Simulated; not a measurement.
# C2H6ClFSi: inputs that go wrong

Aim: try 3 inputs for C2H6ClFSi as typed, read how each ends, and find what has to change.

Method: the settings change from run to run; program: unnamed code, Gaussian basis.

### 1 The molecule

The structure was relaxed beforehand with PBE0-D4 in a triple-zeta def2 set.

SMILES `CC(F)([SiH3])Cl`, 11 atoms, charge 0, spin multiplicity 1.

Atoms are counted from 1 here; the program's logs count them from 0.

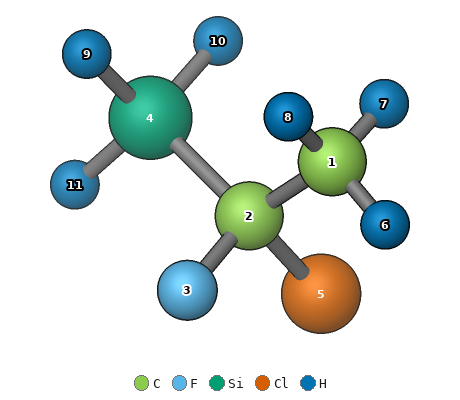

The geometry (colours as in the key); atoms are numbered from 1 in the order of the file.

### 2 Try 1

Contents of in.yaml:

```yaml
crystal:
  periodic: [false, false, false]
  atoms:
    - {symbol: C, position_ang: [-0.315664, 0.174747, 0.920192]}
    - {symbol: C, position_ang: [0.149200, 0.401158, 0.039751]}
    - {symbol: F, position_ang: [0.917545, 0.654377, 0.254897]}
    - {symbol: Si, position_ang: [0.242812, -0.490783, -0.746322]}
    - {symbol: Cl, position_ang: [-0.297819, 1.394675, -0.450725]}
    - {symbol: H, position_ang: [-0.320405, 0.779210, 1.387854]}
    - {symbol: H, position_ang: [-1.087888, -0.010216, 0.640862]}
    - {symbol: H, position_ang: [-0.031599, -0.355211, 1.095488]}
    - {symbol: H, position_ang: [0.597564, -1.399900, -0.371035]}
    - {symbol: H, position_ang: [-0.725073, -0.696847, -1.158914]}
    - {symbol: H, position_ang: [0.686322, -0.232340, -1.674782]}
basis:
  gaussian: {orbitals: def2-mTZVP}
hamiltonian: {xc: {name: B97M-V}}
output: {forces: true}
```

The run is started by

```bash
$ dft run in.yaml --threads 4 --pin off --events-out ev --progress --plain --max-ram 10444MiB
```

The program printed (excerpt; [...] marks lines left out):

```text
Functional definition: B97M-V
  name "B97M-V"
  cite "Mardirossian & Head-Gordon, J. Chem. Phys. 142, 074111 (2015) doi:10.1063/1.4907719"
  cite "Becke, J. Chem. Phys. 107, 8554 (1997) doi:10.1063/1.475007"
  cite "Vydrov & Van Voorhis, J. Chem. Phys. 133, 244103 (2010) doi:10.1063/1.3521275"
  # Of w^i u^j: cxij and so on, Table III.
[...]
  gx(w, u) = cx00 + cx01*u + cx02*u^2 + (cx10 + cx11*u)*w
  gss(w, u) = css00 + css02*u^2 + css10*w + (css32*w^3 + css42*w^4)*u^2
  gos(w, u) = cos00 + cos01*u + cos03*u^3 + cos10*w + cos32*w^3*u^2
[...]
      + integral(e_c_pw_mod_opposite_spin*gos(b97_w_opposite, b97_u_opposite)) + vv10(b, c)
1218 factors; their error is unknown
[...]
mean field -25188.21119393 eV, -925.6496881941 hartree, gradient 1.2e-5 eV, S^2 0.000000; 0 other end points of the search recorded, 0 dependent functions left out
[...]
reference -25188.21124615 eV, -925.6496901132 hartree; 29, 29 occupied and 90, 90 virtual orbitals, 1218 factors
Total energy: -25188.21124615 eV, -925.6496901132 hartree
Atom 0 at    -0.315664     0.174747     0.920192 Å, force   -53.277379    19.228478    16.202689 eV/Å
Atom 1 at     0.149200     0.401158     0.039751 Å, force   -86.768838   -18.333046    -9.299634 eV/Å
Atom 2 at     0.917545     0.654377     0.254897 Å, force   160.733658    38.591210    41.423155 eV/Å
Atom 3 at     0.242812    -0.490783    -0.746322 Å, force     4.314682   -41.766776   -36.721227 eV/Å
Atom 4 at    -0.297819     1.394675    -0.450725 Å, force   -38.787473    65.254975   -37.738837 eV/Å
Atom 5 at    -0.320405     0.779210     1.387854 Å, force    -0.309062    22.831877    19.540745 eV/Å
Atom 6 at    -1.087888    -0.010216     0.640862 Å, force   -17.435063    -4.717602    -1.297716 eV/Å
Atom 7 at    -0.031599    -0.355211     1.095488 Å, force    31.318270   -61.002953    25.166732 eV/Å
Atom 8 at     0.597564    -1.399900    -0.371035 Å, force     8.579057   -19.890606     8.744232 eV/Å
Atom 9 at    -0.725073    -0.696847    -1.158914 Å, force   -18.698461    -5.334220    -7.863742 eV/Å
Atom 10 at     0.686322    -0.232340    -1.674782 Å, force    10.330608     5.138663   -18.156396 eV/Å
Dipole moment:     0.200216    -0.165720     0.322445 e Å
```

Run time: 6 s. Hardware: 4 threads of Arm Neoverse V2, shared host.

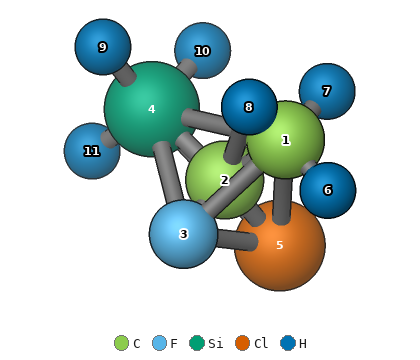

The geometry of this input.

What is wrong: The run converged, but a converged run isn't a right one. The geometry is squeezed well below its size. The shortest distance is 0.63 Å (C1–H8), against 1.09 Å in the relaxed molecule. Its energy is no property of the relaxed molecule. Fix: use the relaxed coordinates.

### 3 Try 2

Contents of in.yaml:

```yaml
crystal:
  periodic: [false, false, false]
  atoms:
    - {symbol: C, position_ang: [-0.568843, 0.304339, 1.319944]}
    - {symbol: C, position_ang: [0.166450, 0.736806, 0.215611]}
    - {symbol: F, position_ang: [1.514897, 1.104744, 0.698054]}
    - {symbol: Si, position_ang: [0.285699, -0.423701, -1.203527]}
    - {symbol: Cl, position_ang: [-0.640410, 2.003323, -0.923408]}
    - {symbol: H, position_ang: [-0.503281, 0.855060, 2.040861]}
    - {symbol: H, position_ang: [-1.474079, -0.099397, 1.005660]}
    - {symbol: H, position_ang: [-0.460657, -0.682769, 1.972127]}
    - {symbol: H, position_ang: [1.122902, -1.799163, -0.533733]}
    - {symbol: H, position_ang: [-1.189603, -1.170929, -1.610995]}
    - {symbol: H, position_ang: [1.193178, -0.156509, -2.376251]}
basis:
  gaussian: {orbitals: aug-cc-pVDZ, nuclear_model: gaussian, point_charges: [{charge: 2.00, position_ang: [5.742, -0.790, -0.447]}]}
hamiltonian: {xc: {name: HF}}
correlation: {method: mp2, frozen_orbitals: {C: 9}}
output: {forces: true}
```

The command is unchanged.

The program printed:

```text
Functional definition: HF
  name "HF"
  cite "Fock, Z. Phys. 61, 126 (1930) doi:10.1007/BF01340294"
  parent pbe
  exchange = exact_x
  correlation = 0
Error: "frozen_orbitals" has no count for F
```

Wall time 0.05 s (4 threads of Arm Neoverse V2, shared host).

What is wrong: The program refused the input. Frozen orbitals are typed for one element alone, and the program wants a count for each. Its coordinates are also moved off the relaxed structure (shortest distance 0.91 Å, against 1.09 Å), and have to be restored too. Fix: leave frozen_orbitals out, or give every element a count that its core really has, and remove the point charge.

### 4 Try 3

Contents of in.yaml:

```yaml
crystal:
  periodic: [false, false, false]
  atoms:
    - {symbol: C, position_ang: [-0.610003, 0.222351, 1.394015]}
    - {symbol: C, position_ang: [0.138093, 0.513713, 0.006388]}
    - {symbol: F, position_ang: [1.613317, 0.799317, 0.220468]}
    - {symbol: Si, position_ang: [0.693076, -0.909664, -1.033204]}
    - {symbol: Cl, position_ang: [-0.477224, 1.928903, -0.998157]}
    - {symbol: H, position_ang: [-0.359599, 1.250473, 2.042052]}
    - {symbol: H, position_ang: [-1.599189, 0.240352, 1.037198]}
    - {symbol: H, position_ang: [-0.115845, -0.513465, 1.694226]}
    - {symbol: H, position_ang: [0.929235, -1.796210, -0.499143]}
    - {symbol: H, position_ang: [-0.935781, -0.918880, -1.699455]}
    - {symbol: H, position_ang: [1.355551, -0.435982, -2.733804]}
basis:
  gaussian: {orbitals: pcseg-2, final_grid: {core_spheres: 1, valence_spheres: 1, degree: 1}}
hamiltonian: {xc: {name: PBE}}
accuracy: high
output: {forces: true}
```

Same command.

The program printed (excerpt; [...] marks lines left out):

```text
Functional definition: PBE
  name "PBE"
  cite "Perdew, Burke & Ernzerhof, Phys. Rev. Lett. 77, 3865 (1996) doi:10.1103/PhysRevLett.77.3865"
  parent pbe
[...]
4458 factors; integrals over basis functions are off by at most 1.1e-8 eV
[...]
mean field -25688.92006090 eV, -944.0503996628 hartree, gradient 2.9e-8 eV, S^2 0.000000; 0 other end points of the search recorded, 0 dependent functions left out
[...]
reference -25688.92006306 eV, -944.0503997421 hartree; 29, 29 occupied and 213, 213 virtual orbitals, 4458 factors
Total energy: -25688.92006306 eV, -944.0503997421 hartree
Atom 0 at    -0.610003     0.222351     1.394015 Å, force     6.710734     0.881244    11.449933 eV/Å
Atom 1 at     0.138093     0.513713     0.006388 Å, force    15.596335   -55.441561    28.767255 eV/Å
Atom 2 at     1.613317     0.799317     0.220468 Å, force   -11.756843    24.376382     1.404956 eV/Å
Atom 3 at     0.693076    -0.909664    -1.033204 Å, force   -30.026091    38.526136    40.067495 eV/Å
Atom 4 at    -0.477224     1.928903    -0.998157 Å, force    -4.305860     6.716235   -29.822304 eV/Å
Atom 5 at    -0.359599     1.250473     2.042052 Å, force     0.422129    -5.823915   -17.631563 eV/Å
Atom 6 at    -1.599189     0.240352     1.037198 Å, force    11.672248    11.231471     4.603005 eV/Å
Atom 7 at    -0.115845    -0.513465     1.694226 Å, force   -12.219556     2.305213   -12.953419 eV/Å
Atom 8 at     0.929235    -1.796210    -0.499143 Å, force    14.425321   -39.778166   -22.126605 eV/Å
Atom 9 at    -0.935781    -0.918880    -1.699455 Å, force     3.452072    12.034647     4.879890 eV/Å
Atom 10 at     1.355551    -0.435982    -2.733804 Å, force     6.029510     4.972314    -8.638642 eV/Å
Dipole moment:     1.323873    -4.847469     2.106213 e Å
```

Run time: 17 s. Hardware: 4 threads of Arm Neoverse V2, shared host; peak memory 1.5 GiB.

**Diagnosis.** It ended without an error, which proves nothing about the input. The integration grid is far too coarse. Its coordinates are also moved off the relaxed structure (shortest distance 0.94 Å, against 1.09 Å), and have to be restored too. Its energy carries the error of the grid. Fix: drop final_grid and take the default grid.

### 5 Summary

| try | level | ended | cause | time |
| --- | --- | --- | --- | --- |
| 1 | B97M-V/def2-mTZVP | converged | the geometry is squeezed well below its size | 6 s |
| 2 | MP2/aug-cc-pVDZ | refused | frozen orbitals are typed for one element alone, and the program wants a count for each | 0.05 s |
| 3 | PBE/pcseg-2 | converged | the integration grid is far too coarse | 17 s |

**Reading.** 2 converged, 1 refused. A refusal costs next to no computing time. The dangerous case is the input that converges on a wrong geometry, charge, spin, basis or grid: often only a look at the input shows it.
